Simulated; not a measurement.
# Valence band of Li₂S at several photon energies

Li₂S (space group Fm3̄m, No. 225), with a = 5.689 Å. A PBEsol calculation by the program (a plane-wave cutoff of 420 eV and 8 × 8 × 8 k-points); the density of states was taken on 14 × 14 × 14 k-points. Each shell's density of states is weighted with its atomic cross section and its angular factor (linearly polarised light, analyser at 30°) and broadened (Gaussian of 0.45 eV, Lorentzian of 0.2 eV).

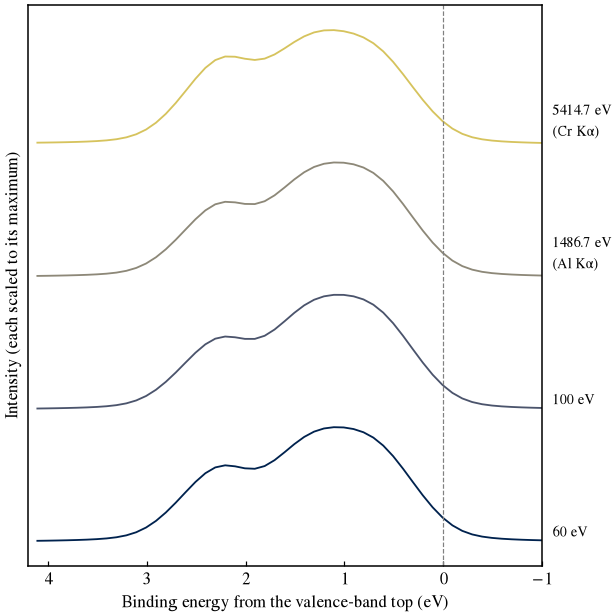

Shares of the plotted intensity:

| photon energy | S 3p (%) | S 3s (%) |
| --- | --- | --- |
| 60 eV | 95 | 1 |
| 100 eV | 98 | 1 |
| 1486.7 eV (Al Kα) | 95 | 5 |
| 5414.7 eV (Cr Kα) | 83 | 16 |

The strongest peak in the plot stays near 1.1 eV at every photon energy. S 3s gives 1 % of the plotted intensity at 60 eV and 16 % at 5414.7 eV. Another strong line lies outside the plot: S 3s at 10.6 eV.

The levels are Kohn–Sham ones, so measured peaks can lie elsewhere, and satellites and background are missing.

Cost of the run (SCF, bands and DOS, PBEsol, Li2S, 3 atoms, k-mesh 8×8×8, cutoff 420 eV, dense mesh 14×14×14): 3.6 s of wall time on 2 threads of Arm Neoverse V1, shared host.
